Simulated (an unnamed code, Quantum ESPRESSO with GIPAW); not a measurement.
**Shieldings and field gradients in CaC2**

Aim: the magnetic shielding tensor of every site in CaC2 and the field gradients at its nuclei.

Method: DFT, PBE, plane-wave PAW (pslibrary 1.0.0 recipes), scalar-relativistic, GIPAW; a patched development version of the program, in Quantum ESPRESSO with GIPAW 8.0dev (patched build).

### Step 1. The starting structure

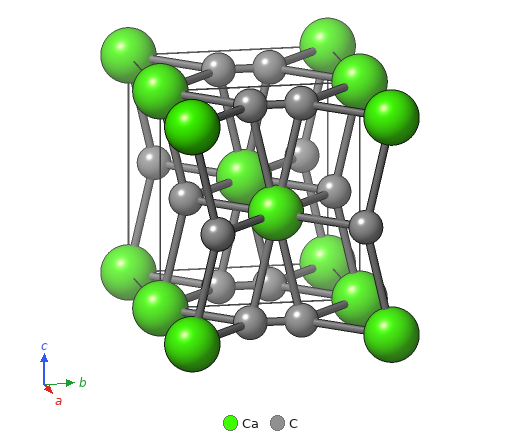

The starting structure, seen slightly off an axis (calcium green, carbon grey). 2×1×1 cells are drawn. This picture shows the conventional cell, with its axes. Some periodic images of atoms are drawn too.

The cell is a computed entry of the Materials Project; it need not be the form that is stable at ambient conditions.

A relaxation of the atoms beforehand (unnamed code) moved none by more than 0.003 Å.

### Step 2. Ground state

GIPAW is a response on top of the ground state, so the wavefunctions come first. Their errors pass straight into the induced current, hence the tight threshold. No empty states are asked for: the response is solved without them. The mesh has a spacing of 0.27 Å⁻¹ at most. The PAW files were made with ld1.x from the pslibrary 1.0.0 recipes, with GIPAW reconstruction switched on.

scf.in reads:

```
&control
  calculation = 'scf'
  prefix = 'x'
  outdir = './tmp/'
  pseudo_dir = './'
/
&system
  ibrav = 0
  nat = 3
  ntyp = 2
  ecutwfc = 55
  ecutrho = 330
  nbnd = 9
/
&electrons
  conv_thr = 1.0d-10
  mixing_beta = 0.7
  electron_maxstep = 100
/
ATOMIC_SPECIES
  Ca 40.078 Ca.pbe-spn-kjpaw_psl.1.0.0-gipaw.UPF
  C 12.011 C.pbe-n-kjpaw_psl.1.0.0-gipaw.UPF
CELL_PARAMETERS angstrom
  -1.89487655 2.44326123 2.68013118
  1.89487655 -2.44326123 2.68013118
  1.89487655 2.44326123 -2.68013118
ATOMIC_POSITIONS crystal
  Ca 0.00000000 0.00000000 0.00000000
  C 0.62862936 0.50000000 0.12862936
  C 0.37137064 0.50000000 0.87137064
K_POINTS automatic
  8 8 8 0 0 0
```

Started as:

```console
$ mpirun -np 2 pw.x -nk 2 -in scf.in > scf.out
```

The log of the run:

```text
using ibrav=0 with symmetry is DISCOURAGED, use correct ibrav instead

     bravais-lattice index     =            0
     lattice parameter (alat)  =       7.7325  a.u.
     unit-cell volume          =     334.9373 (a.u.)^3
     number of atoms/cell      =            3
     number of atomic types    =            2
     number of electrons       =        18.00
     number of Kohn-Sham states=            9
     kinetic-energy cutoff     =      55.0000  Ry
     charge density cutoff     =     330.0000  Ry
     scf convergence threshold =      1.0E-10
     mixing beta               =       0.7000
     number of iterations used =            8  plain     mixing
     Exchange-correlation= SLA-PW-PBX-PBC
                           (   1   4   3   4   0   0   0)
[...]
Ca               10.00    40.07800     Ca( 1.00)
     C                 4.00    12.01100     C ( 1.00)

      8 Sym. Ops., with inversion, found
[...]
number of k points=    95
[...]
Dense  grid:    33939 G-vectors     FFT dimensions: (  45,  45,  45)

     Smooth grid:    18431 G-vectors     FFT dimensions: (  40,  40,  40)

     Check: negative core charge=   -0.000008

     Initial potential from superposition of free atoms

     starting charge      17.9951, renormalised to      18.0000
     Starting wfcs are   16 randomized atomic wfcs

     Self-consistent Calculation

     iteration #  1     ecut=    55.00 Ry     beta= 0.70
     Davidson diagonalization with overlap
     ethr =  1.00E-02,  avg # of iterations =  2.0

     total energy              =    -170.17338133 Ry
     estimated scf accuracy    <       0.55061505 Ry

     iteration #  2     ecut=    55.00 Ry     beta= 0.70
     Davidson diagonalization with overlap
     ethr =  3.06E-03,  avg # of iterations =  4.4

     total energy              =    -170.36515035 Ry
     estimated scf accuracy    <       0.13272620 Ry

     iteration #  3     ecut=    55.00 Ry     beta= 0.70
     Davidson diagonalization with overlap
     ethr =  7.37E-04,  avg # of iterations =  3.6

     total energy              =    -170.38749360 Ry
     estimated scf accuracy    <       0.00987813 Ry

[...]
total energy              =    -170.40302595 Ry
[...]
iteration # 16     ecut=    55.00 Ry     beta= 0.70
     Davidson diagonalization with overlap
     ethr =  4.99E-12,  avg # of iterations =  6.7

     total energy              =    -170.40302595 Ry
     estimated scf accuracy    <          2.7E-09 Ry

     iteration # 17     ecut=    55.00 Ry     beta= 0.70
     Davidson diagonalization with overlap
     ethr =  4.99E-12,  avg # of iterations =  5.1

     End of self-consistent calculation
     [one-electron energies left out]

!    total energy              =    -170.40302595 Ry
     total all-electron energy =     -1513.202227 Ry
     estimated scf accuracy    <          9.5E-12 Ry

     The total energy is the sum of the following terms:
     one-electron contribution =     -30.52871194 Ry
     hartree contribution      =      21.83093677 Ry
     xc contribution           =     -21.22502264 Ry
     ewald contribution        =     -68.13521906 Ry
     one-center paw contrib.   =     -72.34500908 Ry

     convergence has been achieved in  17 iterations
[...]
JOB DONE.
```

It converged in 17 cycles to an estimated accuracy of 9e-12 Ry, on 95 irreducible k-points.

### Step 3. Magnetic response

The job finds the current that a weak uniform field induces (applied as a long wave, q_gipaw) and the field that this current makes at each nucleus. On atoms with p or d valence electrons much of the paramagnetic part arises close to the nucleus, where the PAW partial waves rebuild the true states. pawproj makes the reconstruction use the PAW data sets' own projectors.

nmr.in reads:

```
&inputgipaw
  job = 'nmr'
  prefix = 'x'
  tmp_dir = './tmp/'
  restart_mode = 'from_scratch'
  verbosity = 'low'
  q_gipaw = 0.01
  spline_ps = .true.
  conv_threshold = 1.0d-14
  use_nmr_macroscopic_shape = .true.
  pawproj(1) = .true.
  pawproj(2) = .true.
/
```

Started as:

```console
$ mpirun -np 2 gipaw.x -in nmr.in > nmr.out
```

The log of the run:

```text
[banner, memory and clock lines left out]
[a note of our patched build left out]

     Parallelizing q-star over 1 images

     IMPORTANT: XC functional enforced from input :
     Exchange-correlation= PBE
                           (   1   4   3   4   0   0   0)
     Any further DFT definition will be discarded
     Please, verify this is what you really want

     Check: negative core charge=   -0.000008
[...]
projs nearly linearly dependent: l=0  n1,n2= 1, 2  s=  0.99170024
[...]
alpha_pv=     77.3334 eV

     spline_ps is .false., expect some extrapolation errors

     q-space interpolation up to    66.00 Rydberg

     GIPAW job: nmr
     NMR macroscopic correction: yes
             0.6667          0.0000          0.0000
             0.0000          0.6667          0.0000
             0.0000          0.0000          0.6667
[...]
Computing the magnetic susceptibility     isolve=0    ethr=  0.1000E-13
     Starting from scratch
     k-point #    1 of    95      pool #  1
[...]
End of magnetic susceptibility calculation

     f-sum rule (1st term):
           -18.4141         -0.0000         -0.0000
            -0.0000        -18.3998         -0.0000
             0.0000          0.0000        -18.4201

     f-sum rule (2nd term):
            -0.3377         -0.0000          0.0000
             0.0000         -0.3522         -0.0000
             0.0000         -0.0000         -0.3316

     f-sum rule (should be   -18.7521):
           -18.7518         -0.0000         -0.0000
            -0.0000        -18.7520         -0.0000
             0.0000          0.0000        -18.7517

[... susceptibilities left out ...]
     Contributions to the NMR chemical shifts: -------------------------------

     Macroscopic shape contribution in ppm:                    5.70
             4.5823         -0.0000          0.0000
            -0.0000          6.7879         -0.0000
             0.0000          0.0000          5.7160

     Core contribution in ppm:

     Atom  1  Ca  pos: (  0.000000  0.000000  0.000000)  core sigma:        1265.05
     Atom  2  C   pos: ( -0.000000  0.153611  0.654994)  core sigma:         200.51
     Atom  3  C   pos: (  0.463086  0.443495  0.000000)  core sigma:         200.51

     Bare contribution in ppm:

     Atom  1  Ca  pos: (  0.000000  0.000000  0.000000)  bare sigma:          85.23
[...]
Atom  2  C   pos: ( -0.000000  0.153611  0.654994)  bare sigma:         -99.21
[...]
Atom  3  C   pos: (  0.463086  0.443495  0.000000)  bare sigma:         -99.21
[...]
Diamagnetic contribution in ppm:

     Atom  1  Ca  pos: (  0.000000  0.000000  0.000000)  dia sigma:          -4.22
[...]
Atom  2  C   pos: ( -0.000000  0.153611  0.654994)  dia sigma:           4.39
[...]
Atom  3  C   pos: (  0.463086  0.443495  0.000000)  dia sigma:           4.39
[...]
Paramagnetic contribution in ppm:

     Atom  1  Ca  pos: (  0.000000  0.000000  0.000000)  para sigma:        -594.29
[...]
Atom  2  C   pos: ( -0.000000  0.153611  0.654994)  para sigma:        -130.63
[...]
Atom  3  C   pos: (  0.463086  0.443495  0.000000)  para sigma:        -130.63
[...]
Paramagnetic US occ-occ contribution in ppm:

     Atom  1  Ca  pos: (  0.000000  0.000000  0.000000)  para_oo sigma:          -0.21
[...]
Atom  2  C   pos: ( -0.000000  0.153611  0.654994)  para_oo sigma:          -0.45
[...]
Atom  3  C   pos: (  0.463086  0.443495  0.000000)  para_oo sigma:          -0.45
[...]
Paramagnetic US L_R Q_R contribution in ppm:

     Atom  1  Ca  pos: (  0.000000  0.000000  0.000000)  para_lq sigma:         274.67
[...]
Atom  2  C   pos: ( -0.000000  0.153611  0.654994)  para_lq sigma:         -21.81
[...]
Atom  3  C   pos: (  0.463086  0.443495  0.000000)  para_lq sigma:         -21.81
[...]
Total NMR chemical shifts in ppm: ---------------------------------------
     (adopting the Simpson convention for anisotropy and asymmetry)-----------

     Atom  1  Ca  pos: (  0.000000  0.000000  0.000000)  Total sigma:        1031.93
          1003.8941         -0.0000         -0.0000
            -0.0000       1024.5768         -0.0000
            -0.0000          0.0000       1067.3306

     Ca      1    anisotropy:     53.10    eta:    0.5843
[...]
Atom  2  C   pos: ( -0.000000  0.153611  0.654994)  Total sigma:         -41.49
          -174.0734          0.0000          0.0000
            -0.0000        188.9554         -0.0000
             0.0000          0.0000       -139.3635

     C       2    anisotropy:    345.67    eta:    0.1506
[...]
Atom  3  C   pos: (  0.463086  0.443495  0.000000)  Total sigma:         -41.49
[... its tensor is left out ...]
```

Hardware: 2 MPI ranks.

The f-sum rule is met to 4.0e-4 of 18.8 (0.002 %). Converged shieldings require that this miss be small, but a small miss does not prove them.

From the symmetric part of each tensor, with principal values σ11 ≤ σ22 ≤ σ33: σ_iso is their mean, the span is σ33 − σ11 and the skew 3(σ_iso − σ22)/span. (gipaw.x prints an anisotropy in another convention.)

| site | atom no. | atoms in cell | σ_iso (ppm) | span (ppm) | skew |
| --- | --- | --- | --- | --- | --- |
| Ca | 1 | 1 | 1026 | 62 | 0.41 |
| C | 2 | 2 | -47.2 | 360.8 | 0.81 |

The printed totals hold a macroscopic shape term of 5.7 ppm, which is taken off the shieldings here and below (some reference lines add a sphere's term back, as they say). It is the term of a spherical sample, from the valence susceptibility, a rough estimate, since the susceptibility converges slowly and lacks part of the PAW terms. Differences within the crystal don't depend on it, but shieldings of different compounds can't be compared to better than a few ppm without it.

In this run the largest span is that of C (site symmetry m2m), with principal values -178.7, -145.1 and 182.2 ppm. On C the most shielded direction lies along its short bond to C: a field along the bond can't mix the bonding orbital with those across it, so the paramagnetic term is smallest there.

How the isotropic values are made up (ppm). The core part is that of the free atom's core; bare is the current of the smooth valence states; the last two are what the PAW spheres add to the diamagnetic and the paramagnetic current:

```csv
site,core,bare,"reconstruction, dia","reconstruction, para"
Ca,1265.0,85.2,-4.2,-319.8
C,200.5,-99.2,4.4,-152.9
```

### Step 4. Quadrupolar couplings

43Ca has a quadrupole moment, which couples to the field gradient and broadens the lines. The gradient is a property of the ground-state density and needs no response; it is taken from a second code that counts the whole PAW charge. C_Q = eQV_zz/h, with Q = -0.0408 barn for 43Ca.

This step: DFT, PBE, plane-wave PAW, default files (PAW set soft_2), scalar-relativistic, field gradients (unnamed code), on the same atoms.

input.yaml reads:

```yaml
crystal:
  lattice:
    - [-1.894876555, 2.44326123, 2.68013118]
    - [1.894876555, -2.44326123, 2.68013118]
    - [1.894876555, 2.44326123, -2.68013118]
  atoms:
    - { symbol: Ca, position: [0.0, 0.0, 0.0] }
    - { symbol: C, position: [0.6286293623, 0.5, 0.1286293623] }
    - { symbol: C, position: [0.3713706377, 0.5, 0.8713706377] }
kpoints:
  mp_grid: { grid: [8, 8, 8] }
scf:
  occupations: { method: fixed }
hamiltonian:
  xc: pbe
output:
  forces: false
  stress: false
  efg: { quadrupole_moments_barn: { Ca: -0.0408 } }
```

Started as:

```console
$ dft run input.yaml --threads 2 --pin off --max-ram 4096MiB --backend cpu --events-out ev --progress --plain --runs-dir out
```

The log of the run:

```text
[... set-up, SCF cycles and energies left out ...]
--- PAW observables at the nuclei: V_zz in 10²¹ V/m², potentials from the cell's mean, atoms counted from 1 ---
  atom   1  Ca V_zz =    -1.431649   η = 0.3518   by run symmetry: allowed   C_q = +1.4124 MHz
  atom   2  C  V_zz =    -6.405422   η = 0.0361   by run symmetry: allowed
  atom   3  C  V_zz =    -6.405422   η = 0.0361   by run symmetry: allowed
[the lines on potentials at the nuclei are left out]
```

Elapsed: 1.4 s, on 2 threads; peak memory 0.34 GiB.

gipaw.x (job efg) gives them too; on PAW files it lacks the augmentation charge of neighbouring atoms. V_zz in 10²¹ V/m²:

| site | unnamed code | gipaw.x | η_Q, first | η_Q, second |
| --- | --- | --- | --- | --- |
| Ca | -1.432 | -1.456 | 0.35 | 0.34 |
| C | -6.405 | -7.335 | 0.04 | 0.02 |

Among gradients over 0.05 the ratio is farthest from one on C, by 15 %; the first column is used below.

Among nuclei of half-integer spin the second-order effect is largest for 43Ca on Ca (spin 7/2, C_Q 1.41 MHz): at 9.4 T it moves the centre of gravity of the MAS line by -7.3 ppm from δ_iso, and by a quarter of that at twice the field, by δ_Q = −(3/40)(C_Q/ν0)²(1 + η²/3)[I(I+1) − 3/4]/[I²(2I−1)²] × 10⁶ ppm with ν0 = 27.0 MHz.

### Step 5. From shieldings to shifts

A shielding is counted from the bare nucleus and a shift from a reference compound, with the opposite sign. A fitted line does better than one reference, as its slope takes up part of the functional's error.

To turn shieldings into shifts, lines fitted to measured solids are used. 13C: δ = (172.7 − σ) / 1.041, zero at TMS, fitted to 5 measured values, from C, C3H4O4 and SiC, with a scatter of 1.3 ppm r.m.s., with σ taken with the shape term of a sphere (5.7 ppm here). Kinds of site that fitted badly were split off after the misses were seen, so the scatter is that of the points kept.

Covalently bonded atoms count as neighbours within 1.18 times the sum of their radii. Otherwise a cation's neighbours lie within 1.2 times its shortest bond (1.3 for large cations, each anion's radius taken off where they differ), and an anion's are the cations that count it.

```csv
site,atom no.,atoms in cell,surroundings,bonds (Å),δ_iso (ppm),C_Q (MHz),η_Q
Ca,1,1,CaC8,2.62 to 2.75,-,1.41,0.35
C,2,2,1 C neighbour,1.257,205.8,-,-
```

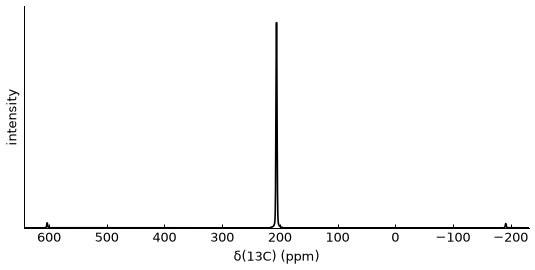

Simulated spectrum: 13C MAS at 40 kHz, 9.4 T (100.7 MHz), lines broadened by 2.0 ppm; rigid lattice, with dipolar and J couplings left out. Lines over 1.5 % of the strongest (ppm: area): 603.1: 0.02, 205.8: 1.00, -191.6: 0.02. Spinning sidebands lie 397.4 ppm apart.

### Step 6. Result

Each row names what was changed: the structure as given shows what the relaxation did; the other centring of the mesh tests the sampling.

Changes of σ_iso (ppm) against the run above (PBE, cutoffs 55 and 330 Ry, mesh 8×8×8).

```csv
run,f-sum miss,Ca,C
structure as given,4.0e-4,-0.0,-0.5
mesh shifted,4.0e-4,+0.0,-0.0
```

The largest move is -0.5 ppm, on C, from structure as given.

### Step 7. A run with a fault

For contrast, the same job on a spoilt input.

Edit scf.in of step 2 so:

```diff
@@ -31,2 +31,2 @@
 K_POINTS automatic
-  8 8 8 0 0 0
+  1 1 1 0 0 0
```

Started as:

```console
$ mpirun -np 2 pw.x -in scf.in > scf.out
```

This SCF reached its threshold; then the response:

nmr.in is that of step 3.

Started as:

```console
$ mpirun -np 2 gipaw.x -in nmr.in > nmr.out
```

The log of the run:

```text
[banner, memory and clock lines left out]
[a note of our patched build left out]

     Parallelizing q-star over 1 images

     IMPORTANT: XC functional enforced from input :
     Exchange-correlation= PBE
                           (   1   4   3   4   0   0   0)
     Any further DFT definition will be discarded
     Please, verify this is what you really want

     Check: negative core charge=   -0.000008
[...]
projs nearly linearly dependent: l=0  n1,n2= 1, 2  s=  0.99170024
[...]
alpha_pv=     80.8130 eV

     spline_ps is .false., expect some extrapolation errors

     q-space interpolation up to    66.00 Rydberg

     GIPAW job: nmr
     NMR macroscopic correction: yes
             0.6667          0.0000          0.0000
             0.0000          0.6667          0.0000
             0.0000          0.0000          0.6667
[...]
Computing the magnetic susceptibility     isolve=0    ethr=  0.1000E-13
     Starting from scratch
     k-point #    1 of     1      pool #  1

[...]
Atom  2  C   pos: ( -0.000000  0.153611  0.654994)  para_oo sigma:          -0.57
[...]
Atom  3  C   pos: (  0.463086  0.443495  0.000000)  para_oo sigma:          -0.57
[...]
Paramagnetic US L_R Q_R contribution in ppm:

     Atom  1  Ca  pos: (  0.000000  0.000000  0.000000)  para_lq sigma:         283.02
[...]
Atom  2  C   pos: ( -0.000000  0.153611  0.654994)  para_lq sigma:         -19.39
[...]
Atom  3  C   pos: (  0.463086  0.443495  0.000000)  para_lq sigma:         -19.39
[...]
Total NMR chemical shifts in ppm: ---------------------------------------
     (adopting the Simpson convention for anisotropy and asymmetry)-----------

     Atom  1  Ca  pos: (  0.000000  0.000000  0.000000)  Total sigma:        2042.05
[...]
Ca      1    anisotropy:   1928.47    eta:    0.3149
[...]
Atom  2  C   pos: ( -0.000000  0.153611  0.654994)  Total sigma:         689.60
[...]
C       2    anisotropy:    416.69    eta:    0.9868
[...]
Atom  3  C   pos: (  0.463086  0.443495  0.000000)  Total sigma:         689.60
[...]
```

The run ends without an error, but the fault (Gamma alone for a small cell) moves σ_iso of Ca by +916.8 ppm (both without the shape term); the f-sum rule is missed by 8.5 electrons. Its numbers are not to be used. The induced current is an integral over the zone, which one k-point of a small cell samples far too coarsely.

### Step 8. What came out

* 13C shift: 205.8 ppm
* 43Ca shielding without shape term: 1026 ppm
* 43Ca size of C_Q: 1.41 MHz

What this shows: 13C has one site (1 C neighbour), with isotropic shift 205.8 ppm. A finer mesh and a higher cutoff were not carried through on these files; the other centring of the mesh moves shieldings by 0.0 ppm at most, a guide to the sampling error. This build of gipaw.x prints that it is not audited and that its numbers are no references by themselves. It also reports spline_ps as false although the input sets it; why was not traced. pw.x warned of eigenvalues not converged in some cycles of 1 ground-state run, which then met the threshold.

[Banner, clock, file and message-heading lines were taken out of the pw.x and gipaw.x logs.]

[Logs are printed without paths, hosts, clocks, repeated set-up lines and the standing remarks that a program may print on its own settings, such as how far it seeks lower states.]

[Hosts, paths, dates, database ids (printed as entryN), source tags and the programs' standing remarks are cut or masked in the printed files.]

[Where no reference line passes its bar on scatter, no shift is given, so a measured shift of this compound may stand uncompared.]
